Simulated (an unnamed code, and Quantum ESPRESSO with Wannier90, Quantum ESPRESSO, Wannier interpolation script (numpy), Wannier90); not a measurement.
# LiPd in the unnamed code and in Quantum ESPRESSO with Wannier90

The same cell of LiPd goes through two programs. Which numbers are robust?

Method: PBE, plane waves, spinors with spin–orbit coupling; Wannier interpolation, in the unnamed code, and Quantum ESPRESSO with Wannier90.

In doubt: a PseudoDojo file used here is known to give poor structures and forces (steps 5, 6, 7), which bears on pressures, cells, forces and phonons.

### 1. Set-up

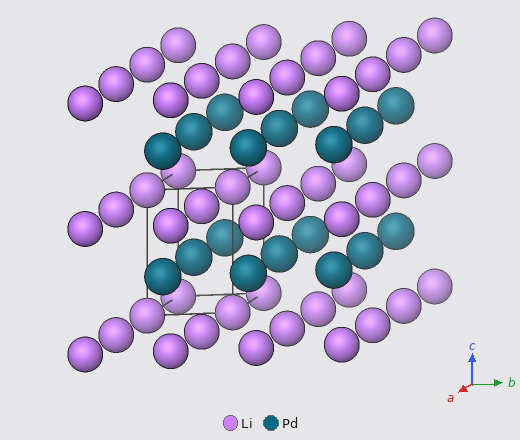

The starting structure, seen slightly off an axis (lithium purple, palladium blue). 3×3×2 cells are drawn. Some periodic images of atoms are drawn too.

Coordinates:

```cif
data_structure
_symmetry_space_group_name_H-M 'P-6m2'
_symmetry_Int_Tables_number 187
_cell_length_a 2.7673
_cell_length_b 2.7673
_cell_length_c 4.1306
_cell_angle_alpha 90.000
_cell_angle_beta 90.000
_cell_angle_gamma 120.000
_cell_volume 27.39
loop_
_atom_site_label
_atom_site_type_symbol
_atom_site_symmetry_multiplicity
_atom_site_Wyckoff_symbol
_atom_site_fract_x
_atom_site_fract_y
_atom_site_fract_z
_atom_site_occupancy
Li1 Li 1 a 0.00000 0.00000 0.00000 1
Pd1 Pd 1 d 0.33333 0.66667 0.50000 1
```

The cell is taken from the Crystallography Open Database. 

### 2. SCF on spinors, the unnamed code

Without spin–orbit coupling the spin Hall conductivity of a non-magnetic crystal vanishes, so the run uses two-component states. It also sets the energy scale for the windows of the Wannier step. A path through the zone is solved too, as a test for the model.

input.yaml reads:

```yaml
crystal:
  lattice:
    - [2.7673, 0.0, 0.0]
    - [-1.38365, 2.3965520999, 0.0]
    - [0.0, 0.0, 4.1306]
  atoms:
    - { symbol: Li, position: [0.0, 0.0, 0.0] }
    - { symbol: Pd, position: [0.3333333333, 0.6666666667, 0.5] }
kpoints:
  mp_grid: { grid: [9, 9, 5] }
  band_path:
    path:
      - [0.0, 0.0, 0.0]
      - [0.5, 0.0, 0.0]
      - [0.3333333333, 0.3333333333, 0.0]
      - [0.0, 0.0, 0.0]
      - [0.0, 0.0, 0.5]
      - [0.5, 0.0, 0.5]
    npoints: 15
scf:
  occupations: { method: fermi_dirac, width: 0.05 }
  n_extra_bands: 17
  max_iter: 120
hamiltonian:
  xc: pbe
magnetization:
  noncollinear: true
  spin_orbit: true
output:
  write_bands: true
  eigenvalues: true
checkpoint:
  write: ck
```

Started as:

```sh
> dft run input.yaml --threads 2 --pin off --max-ram 6144MiB --backend cpu --events-out ev --progress --plain --runs-dir out
```

Numbers of over 12 decimals in the logs are rounded to 6 here.

Log:

```text
scf.n_extra_bands = 17 over 21 filled bands (N_el = 21.0): the run solves 38 bands
Engine: dft, aarch64-unknown-linux-gnu
Pseudopotentials: kind: paw_fr
Pseudopotential: Li, paw_fr, valence charge 3, recommended cutoff 420 eV (normal), Li.paw#standard-fr
Pseudopotential: Pd, paw_fr, valence charge 18, recommended cutoff 420 eV (normal), Pd.paw#standard-fr
Functional definition: PBE
[...]
k-point 0: bands = [... 17 lower, 9.5883, 10.7873, 10.7873, 11.0085, 11.0085, 13.1886, 13.1886, 19.6588, ... 13 higher]
  k-point 1: bands = [... 17 lower, 9.5936, 10.7667, 10.7667, 10.9892, 10.9909, 12.1406, 12.1406, 21.1759, ... 13 higher]
  k-point 2: bands = [... 17 lower, 9.6021, 10.3591, 10.3591, 10.7713, 10.7713, 10.9598, 10.9609, 24.2125, ... 13 higher]
  k-point 35: bands = [... 17 lower, 9.4225, 10.2235, 10.2333, 15.0430, 15.0436, 17.0083, 17.0583, 18.0861, ... 13 higher]
[key lines of the parts left out:]
SCF converged after 8 iterations
Magnetization: |M| = 0.0000 μB,  M = (+0.0000, +0.0000, +0.0000) μB
Free energy (F): -7180.493960 eV
Fermi energy:    12.093668 eV
```

The job ended after 8.5 s (2 threads of Arm Neoverse V1, shared host; peak memory 0.42 GiB).

This step gave:

```yaml
fermi_energy: 12.09 eV
```

The run, held to time reversal, converged; its Fermi energy lies at 12.09 eV on this program's zero.

### 3. The Wannier set

The dense sums are done on a tight-binding model made from this coarse mesh. The frozen window covers the Fermi energy, where the model has to be best; the outer window reaches high to give the trial orbitals states to project on.

Trial orbitals: Li 2s, Li 2p, Pd 5s, Pd 5p and Pd 4d (26 spinor functions). The windows are counted from the Fermi energy of the run before: outer to 43.5 eV above it, frozen to 3.0 eV.

input.yaml, the sections that differ from step 2:

```yaml
kpoints:
  mp_grid: { grid: [9, 9, 5] }
checkpoint:
  read: ck
output:
  wannier:
    kmesh: [6, 6, 4]
    projections:
      - { species: Li, l: s, shell: 2 }
      - { species: Li, l: p, shell: 2 }
      - { species: Pd, l: s, shell: 5 }
      - { species: Pd, l: p, shell: 5 }
      - { species: Pd, l: d, shell: 4 }
    seedname: w
    disentanglement: { window: [5.87, 55.55], frozen_window: [5.87, 15.09] }
# crystal, scf, hamiltonian, magnetization: as in step 2
```

Log:

```text
Li: the file doesn't list 2p, so it is added from the neutral free atom; the dataset's partial waves leave at most 2.1e-5 of an orbital's norm unspanned inside its sphere
Pd: the file doesn't list 5s, so it is added from the neutral free atom; the dataset's partial waves leave at most 7.1e-5 of an orbital's norm unspanned inside its sphere
[...]
k-point 0: bands = [... 17 lower, 9.5881, 10.7871, 10.7871, 11.0083, 11.0083, 13.1886, 13.1886, 19.6588, ... 13 higher]
  k-point 1: bands = [... 17 lower, 9.5934, 10.7665, 10.7665, 10.9890, 10.9907, 12.1406, 12.1406, 21.1759, ... 13 higher]
  k-point 2: bands = [... 17 lower, 9.6019, 10.3591, 10.3591, 10.7711, 10.7711, 10.9597, 10.9607, 24.2125, ... 13 higher]
  k-point 35: bands = [... 17 lower, 9.4223, 10.2234, 10.2332, 15.0430, 15.0437, 17.0083, 17.0583, 18.0860, ... 13 higher]
[key lines of the parts left out:]
SCF converged after 2 iterations
Magnetization: |M| = 0.0000 μB,  M = (+0.0000, +0.0000, +0.0000) μB
Free energy (F): -7180.493960 eV
Fermi energy:    12.093602 eV
```

It took 25 s on 2 threads; peak memory 0.75 GiB.

The run wrote the overlaps, projections and energies for the next step.

### 4. Interpolation on dense meshes

The spin Berry curvature peaks sharply where spin–orbit coupling splits states near the Fermi energy, so the sum is repeated on finer meshes, and a temperature smooths the occupation step.

A script picks the subspace from the projections, lowers the spread by a short descent, and takes spin and orbital operators from the orthonormalised projections. Pairs of states closer than 0.02 eV are damped in the spin and orbital sums (the key broadening serves the optics alone). Meshes are rounded to multiples of the Wannier mesh, and the results are averaged over the point group, which imposes its zeros and equalities. The tops of the windows are set anew from the energies on the Wannier mesh. The key l_leaves_out drops the listed p shells from the orbital operator. 

berry.in reads:

```
seed = w
model = projections
fermi_energy = 12.09367
temperature = 300
threads = 2
electrons = 11
meshes = 30 30 20  66 66 44  102 102 68
reduce_mesh = true
outer_window = 5.87 54.69
frozen_window = 5.87 15.09
subspace_iterations = 15
spread_steps = 150
start = atomic
l_leaves_out = 2 4  # p shells of the metals
broadening = 0.1
plane = -0.0 -0.5 -0.5  0 1 0  0 0 1
plane_points = 61
node_window = 0.2
node_mesh = 14
bands_file = bands.tsv
path = 0 0 0  0.5 0 0  0.33333333 0.33333333 0  0 0 0  0 0 0.5  0.5 0 0.5
check_window = 1.5
```

Started as:

```sh
> python berry.py berry.in
```

Log:

```text
Wannier interpolation of Berry-phase quantities

 bands 70, functions 26, k-points 144 (6 6 4), neighbours 8
 states in the outer window: 54 to 58; frozen: 10 to 14
 subspace: Omega_I = 18.8378 A^2 after 15 iterations; least singular value of the projections 4.06e-02; spread descent 150 steps; share on the trial orbitals 0.9830
 total spread 24.9244 A^2
   n      centre (A)                     spread (A^2)
   1   -0.1692    0.5709    0.0018     0.9357
   2   -0.0809    0.5869    0.0014     0.9431
   3   -0.0003   -0.0001   -0.0029     1.0707
   4   -0.0002    0.0000   -0.0020     1.0703
   5    0.2687    0.0494    0.0001     1.1094
   6    0.1293    0.0401    0.0000     1.1517
[...]
sums are averaged over 24 operations of the point group (12 with time reversal)
 Fermi level of the model for 11 electrons at 300 K: 11.9500 eV (-144 meV from the typed one)

 bands on the path within 1.5 eV of the Fermi level: miss against the run's own, r.m.s. 6.7 meV, largest 28 meV (552 levels)
 model ready after 24 s

 anomalous Hall conductivity at the Fermi level (S/cm)
   mesh            T = 0: yz          zx          xy    |  T: yz          zx          xy       seconds   points summed
   30   30   20          0.0         0.0         0.0  |         0.0         0.0         0.0      11.3     18000
   66   66   44          0.0         0.0         0.0  |         0.0         0.0         0.0       9.0     13824
  102  102   68          0.0         0.0         0.0  |         0.0         0.0         0.0      27.1     42768
 mesh 30 30 20: spin Hall z:xy x:yz y:zx     758.7     438.4      29.9; orbital    -159.3     -42.7    -510.3; Nernst   0.000   0.000   0.000
 mesh 66 66 44: spin Hall z:xy x:yz y:zx     797.6     359.8      29.8; orbital    -235.3     -45.5    -566.5; Nernst   0.000   0.000   0.000
 mesh 102 102 68: spin Hall z:xy x:yz y:zx     781.9     391.0      29.3; orbital    -220.6     -45.1    -555.2; Nernst   0.000   0.000   0.000
 largest part removed by the averaging on the shifted mesh 30 30 20 (noise of model and mesh): ahc 11, shc 61, ohc 25

 at the Fermi level, T = 300 K: states below 11.000, density of states 0.710 /eV a cell
[...]
plasma energies xx yy zz (eV):    7.055    7.055    3.442
[...]
spin Hall conductivity ((hbar/e) S/cm); rows current, columns field
   x         0.0        0.0        0.0
             0.0        0.0      391.0
             0.0      -29.3        0.0
   y         0.0        0.0     -391.0
             0.0        0.0        0.0
            29.3        0.0        0.0
   z         0.0      781.9        0.0
          -781.9        0.0        0.0
             0.0        0.0        0.0
 orbital (atom-centred) Hall conductivity ((hbar/e) S/cm); rows current, columns field
   x         0.0        0.0        0.0
             0.0        0.0      -45.1
             0.0      555.2        0.0
   y         0.0        0.0       45.1
             0.0        0.0        0.0
          -555.2        0.0        0.0
   z         0.0     -220.6        0.0
           220.6        0.0        0.0
             0.0        0.0        0.0
[...]
curvature map on 61 x 61 points: largest |Omega| x y z (A^2)        6.9       18.1      107.2

 touching points of neighbouring bands within 0.2 eV: 0 found (1 s; the search isn't exhaustive)
    k (fractional)              lower band  E-EF (eV)  Chern number

 done after 76 s
```

Elapsed: 77 s, on 2 threads; peak memory 0.48 GiB; 2.1 min of CPU time.

Counting electrons on the dense mesh moves the Fermi energy by -144 meV from the typed one; the mesh and smearing of the self-consistent run and the miss of the model all enter. All sums of the script use the moved value.

The model follows the run's bands within 1.5 eV of the Fermi energy to 6.7 meV r.m.s. and 28 meV at worst, inside the 50 and 400 meV that were set as limits.

On the meshes from coarse to fine the spin Hall component z:xy at 300 K reads 759, 798 and 782 (hbar/e) S/cm. The last step changes it by about 2 %, so at the Fermi energy the sum has settled for this model.

T = 300 K, mesh [102, 102, 68]. The spin Hall conductivity by shift of the Fermi energy, zero at the neutral filling; values in (hbar/e) S/cm:

| shift of the Fermi energy (eV) | z:xy | x:yz | y:zx |
| --- | --- | --- | --- |
| -1.50 | 616 | -502 | 105 |
| -1.25 | 853 | 98.2 | 210 |
| -1.00 | 696 | 9.1 | 64 |
| -0.75 | 586 | 184 | 71 |
| -0.50 | 944 | 337 | 69.3 |
| -0.25 | 1234 | 421 | 45.8 |
| 0.00 | 782 | 391 | 29.3 |
| 0.25 | 467 | 391 | 25.6 |
| 0.50 | 338 | 392 | 22.9 |
| 0.75 | 267 | 402 | 40.9 |
| 1.00 | 216 | 444 | 73.9 |
| 1.25 | 179 | 502 | 199 |
| 1.50 | 152 | 736 | 197 |

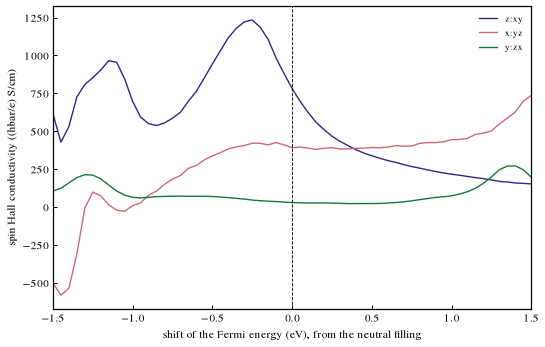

Spin Hall conductivity against shift of the Fermi energy.

### 5. Self-consistent run, Quantum ESPRESSO

The second program starts from the same cell.

scf.in reads:

```
&control
  calculation = 'scf', prefix = 'w', outdir = './tmp', pseudo_dir = './pseudo'
/
&system
  ibrav = 0, nat = 2, ntyp = 2
  ecutwfc = 70
  occupations = 'smearing', smearing = 'fd', degauss = 0.003675
  nbnd = 39
  noncolin = .true., lspinorb = .true.
/
&electrons
  conv_thr = 1e-09, mixing_beta = 0.4, mixing_mode = 'plain', electron_maxstep = 100
/
CELL_PARAMETERS angstrom
 2.76730000 0.00000000 0.00000000
 -1.38365000 2.39655210 0.00000000
 0.00000000 0.00000000 4.13060000
ATOMIC_SPECIES
 Li 1.0 Li.upf
 Pd 1.0 Pd.upf
ATOMIC_POSITIONS crystal
 Li 0.00000000 0.00000000 0.00000000
 Pd 0.33333333 0.66666667 0.50000000
K_POINTS automatic
 9 9 5 0 0 0
```

Started as:

```sh
> OMP_NUM_THREADS=1 mpirun -n 2 pw.x -nk 2 -in scf.in > scf.out
```

Log:

```text
[excerpt: banner, timings and solver notes left out]
Program PWSCF v.7.5 starts
     bravais-lattice index     =            0
     lattice parameter (alat)  =       5.2294  a.u.
     unit-cell volume          =     184.8642 (a.u.)^3
     number of atoms/cell      =            2
     number of atomic types    =            2
     number of electrons       =        21.00
     number of Kohn-Sham states=           39
[...]
Called by electrons:
     Called by c_bands:
     Called by *egterg:
     Called by h_psi:
     General routines
     Parallel routines
=------------------------------------------------------------------------------=
   JOB DONE.
=------------------------------------------------------------------------------=
=------------------------------------------------------------------------------=
   JOB DONE.
=------------------------------------------------------------------------------=
[key lines of the parts left out:]
!    total energy              =    -285.42942897 Ry
the Fermi energy is    12.0437 ev
convergence has been achieved in  11 iterations
```

Hardware: 2 MPI ranks.

Read from the output:

```
Fermi energy : 12.04 eV
```

The run, held to time reversal, converged; its Fermi energy lies at 12.04 eV on this program's zero.

### 6. Non-self-consistent run

This interface needs every point of a uniform mesh, without symmetry, and many empty states for the outer window.

nscf.in reads:

```
&control
  calculation = 'nscf', prefix = 'w', outdir = './tmp', pseudo_dir = './pseudo', verbosity = 'low'
/
&system
  ibrav = 0, nat = 2, ntyp = 2
  ecutwfc = 70
  occupations = 'smearing', smearing = 'fd', degauss = 0.003675
  nbnd = 64
  noncolin = .true., lspinorb = .true.
  nosym = .true., noinv = .true.
/
&electrons
  conv_thr = 1e-09, mixing_beta = 0.4, mixing_mode = 'plain', electron_maxstep = 100, diago_full_acc = .true.
/
CELL_PARAMETERS angstrom
 2.76730000 0.00000000 0.00000000
 -1.38365000 2.39655210 0.00000000
 0.00000000 0.00000000 4.13060000
ATOMIC_SPECIES
 Li 1.0 Li.upf
 Pd 1.0 Pd.upf
ATOMIC_POSITIONS crystal
 Li 0.00000000 0.00000000 0.00000000
 Pd 0.33333333 0.66666667 0.50000000
K_POINTS crystal
144
 0.0000000000 0.0000000000 0.0000000000 0.00694444
 0.0000000000 0.0000000000 0.2500000000 0.00694444
 0.0000000000 0.0000000000 0.5000000000 0.00694444
 ... (the rest of the uniform mesh)
```

Started as:

```sh
> OMP_NUM_THREADS=1 mpirun -n 2 pw.x -nk 2 -in nscf.in > nscf.out
```

Log:

```text
[excerpt: banner, timings and solver notes left out]
[banner, memory and clock lines left out]
     bravais-lattice index     =            0
     lattice parameter (alat)  =       5.2294  a.u.
     unit-cell volume          =     184.8642 (a.u.)^3
     number of atoms/cell      =            2
     number of atomic types    =            2
     number of electrons       =        21.00
     number of Kohn-Sham states=           64
     kinetic-energy cutoff     =      70.0000  Ry
     charge density cutoff     =     280.0000  Ry
[...]
Dense  grid:    14549 G-vectors     FFT dimensions: (  27,  27,  45)
     The potential is recalculated from file :
     ./tmp/w.save/charge-density
     Starting wfcs are   22 randomized atomic wfcs +   42 random wfcs
     Band Structure Calculation
     End of band structure calculation
     Number of k-points >= 100: set verbosity='high' to print the bands.
     the Fermi energy is    11.6956 ev
     (compare with:    12.0437 eV, computed in scf)
     XML data file, pseudopotentials, collected wavefunctions
```

### 7. Overlaps, projections and spin matrices

Overlaps between neighbouring points give spreads and the position operator; the spin matrices serve the spin current.

pw2wan.in reads:

```
&inputpp
  outdir = './tmp', prefix = 'w', seedname = 'w'
  write_mmn = .true., write_amn = .true., write_spn = .true., spn_formatted = .true.
/
```

Started as:

```sh
> OMP_NUM_THREADS=1 mpirun -n 2 pw2wannier90.x -in pw2wan.in > pw2wannier90.out
```

Log:

```text
[excerpt: banner, timings and solver notes left out]
[banner, memory and clock lines left out]
     Reading nscf_save data
     ./tmp/w.save/
     IMPORTANT: XC functional enforced from input :
     Exchange-correlation= PBE
                           (   1   4   3   4   0   0   0)
     Any further DFT definition will be discarded
     Please, verify this is what you really want
     Reading collected, re-writing distributed wavefunctions
      Spin CASE ( non-collinear )
  Wannier mode is: standalone
  -----------------
  *** Reading nnkp
  -----------------
[...]
0.000000    0.000000    0.000000  1  1  1    1.000000
[... cut ...]
  *** Compute  A projections
  Number of local k points =      144
  AMN calculated
  ---------------
  *** Compute  M
  ---------------
  Number of local k points =      144
  MMN calculated
  ------------------
  *** Compute  Spin
  ------------------
  Number of local k points =      144
  SPIN calculated
  *** Orbital terms are not computed
  *** SHC terms are not computed
  ----------------
  *** Write bands
  ----------------
  *** Plot info is not printed
  *** Parity info is not printed
  ------------
  *** Stop pp
  ------------
     Internal routines:
     Internal routines:
```

### 8. Wannier90

The subspace is chosen for smoothness across the zone with the frozen states kept; with no localisation steps the functions are the projections of the trial orbitals on that subspace.

w.win reads:

```
num_wann = 26
num_bands = 54
exclude_bands = 1-10
dis_win_max = 48.82
dis_froz_max = 15.04
dis_num_iter = 40
dis_conv_tol = 1e-7
dis_mix_ratio = 0.8
num_iter = 0
conv_tol = 1e-6
conv_window = 4
num_print_cycles = 50
guiding_centres = true
spinors = true
spn_formatted = true
write_u_matrices = true
begin projections
f=0.000000,0.000000,0.000000:s;p
f=0.333333,0.666667,0.500000:s;p;d
end projections
begin unit_cell_cart
ang
 2.76730000 0.00000000 0.00000000
 -1.38365000 2.39655210 0.00000000
 0.00000000 0.00000000 4.13060000
end unit_cell_cart
begin atoms_frac
Li 0.00000000 0.00000000 0.00000000
Pd 0.33333333 0.66666667 0.50000000
end atoms_frac
mp_grid = 6 6 4
begin kpoints
 0.0000000000 0.0000000000 0.0000000000
 0.0000000000 0.0000000000 0.2500000000
 0.0000000000 0.0000000000 0.5000000000
 ... (the rest of the uniform mesh)
end kpoints
```

Started as:

```sh
> OMP_NUM_THREADS=1 mpirun -n 2 wannier90.x w > wannier90.out
```

Log:

```text
[excerpt: banners, tables of k-points and intermediate centres left out]
                                    SYSTEM
                                    ------
                              Lattice Vectors (Ang)
                    a_1     2.767300   0.000000   0.000000
                    a_2    -1.383650   2.396552   0.000000
                    a_3     0.000000   0.000000   4.130600
                   Unit Cell Volume:      27.39405  (Ang^3)
                        Reciprocal-Space Vectors (Ang^-1)
                    b_1     2.270511   1.310880  -0.000000
[...]
 All done: wannier90 exiting
```

Wannier90's subspace iteration was stopped at its cap, which is common practice; the check of the interpolation is the first test of the model.

This step gave:

- gauge-invariant spread: 20.84 Å²
- diagonal spread: 0.02784 Å²
- off-diagonal spread: 14.79 Å²
- total spread: 35.65 Å²

Interpolated by postw90 (geninterp) along a path through the zone, the model misses the run's bands near the Fermi energy by 8.2 meV r.m.s. (36 meV at most).

(Part 1 of 2 ends here.)

[Logs and program files are shortened in this print: banners, set-up blocks, solver, clock and traceback lines can be left out without a mark of their own.]

[Logs are printed without paths, hosts, clocks, repeated set-up lines and the standing remarks that a program may print on its own settings, such as how far it seeks lower states.]

[Hosts, paths, dates, database ids (printed as entryN), source tags and the programs' standing remarks are cut or masked in the printed files.]

[Where a cell is said to come from a database of computed structures, the database is the Materials Project.]

[Lattice constants of own cells that a recipe calls measured were typed without a cited source.]
